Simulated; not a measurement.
# Counting the atoms in a cell of NaCl

NaCl, cubic, space group Fm3̄m (No. 225), with a = 5.694 Å. The picture shows the structure after relaxing cell and atoms with PBE.

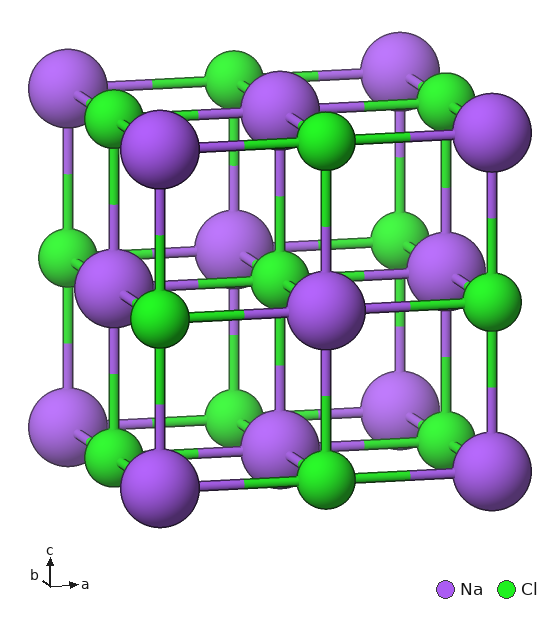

The picture shows more atoms than one cell owns: a corner is shared by eight cells, an edge by four and a face by two. That gives:

| element | place | drawn | share of each | atoms |
| --- | --- | --- | --- | --- |
| Na | at a corner | 8 | 1/8 | 1 |
| Na | on a face | 6 | 1/2 | 3 |
| Cl | on an edge | 12 | 1/4 | 3 |
| Cl | inside | 1 | 1 | 1 |

So the cell holds 4 Na and 4 Cl, which is four formula units of NaCl.

Its volume is 184.63 Å³ and the atoms in it weigh 233.76 u, so the density is 233.76 × 1.6605 / 184.63 = 2.10 g/cm³.

Cost of the run (cell relaxation, PBE, NaCl, 2 atoms, k-mesh 9×9×9, cutoff 420 eV): 1.7 s of wall time on 2 threads of Arm Neoverse V2, shared host.
